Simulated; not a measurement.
## Single-point calculation of H$_{2}$S

- system: H$_{2}$S
- method: RKS BLYP-D4/def2-TZVPP

The geometry comes from this level: PBE0-D4/def2-TZVP.

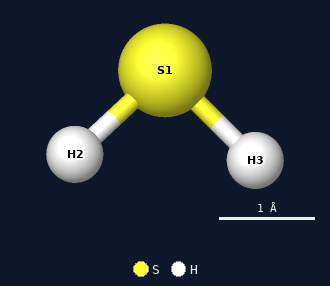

The input geometry (ball-and-stick view, seen at a tilt; atoms are numbered from 1 in the order of the input). Bond lengths as drawn: H–S 1.34 Å.

### Input
```yaml
crystal:
  periodic: [false, false, false]
  atoms:
    - {symbol: S, position_ang: [0.697255, 1.583209, -1.552428]}
    - {symbol: H, position_ang: [0.519347, 2.321363, -0.446662]}
    - {symbol: H, position_ang: [1.855791, 1.082883, -1.097775]}
basis:
  gaussian: {orbitals: def2-TZVPP}
hamiltonian: {xc: {name: BLYP}, dispersion: d4}
```

Command:
```bash
dft run in.yaml --threads 8 --pin off --events-out ev --progress --plain --max-ram 19148MiB
```

### The program's output
```
Functional definition: BLYP
  name "BLYP"
  cite "Becke, Phys. Rev. A 38, 3098 (1988) doi:10.1103/PhysRevA.38.3098"
  cite "Lee, Yang & Parr, Phys. Rev. B 37, 785 (1988) doi:10.1103/PhysRevB.37.785"
  parameter beta = 0.0042
  parameter a = 0.04918
  parameter b = 0.132
  parameter c = 0.2533
  parameter d = 0.349
  exchange = b88_x(beta = beta)
  correlation = lyp_c(a = a, b = b, c = c, d = d)
402 factors; their error is unknown
mean field evaluation 1: about -10867.3600 eV, gradient 1.7e1 eV
mean field evaluation 2: about -10867.2718 eV, gradient 2.0e1 eV
mean field evaluation 4: about -10868.2120 eV, gradient 8.8e-1 eV
mean field evaluation 8: about -10868.2101 eV, gradient 1.1e-3 eV
mean field -10868.21006462 eV, -399.3993531372 hartree, gradient 2.3e-5 eV, S^2 0.000000; 0 other end points of the search recorded, 0 dependent functions left out
reference -10868.21027848 eV, -399.3993609965 hartree; 9, 9 occupied and 61, 61 virtual orbitals, 402 factors
Total energy: -10868.24597056 eV, -399.4006726564 hartree
```

### Results in brief

- outcome: converged
- total energy: −10868.2460 eV
- mean-field energy: −10868.2103 eV
- dispersion energy: −0.0357 eV
- SCF solution under orbital rotations: stable
- hardware: 8 threads of Intel Xeon @ 2.50GHz, 54 GiB of memory available, shared host
- peak memory: 0.54 GiB

Run time: the BLYP-D4/def2-TZVPP run behind this (3 atoms in its input) needed 0.2 s of wall time on 8 threads of Intel Xeon Platinum 8259CL. The machine was shared, and the program was a development build.
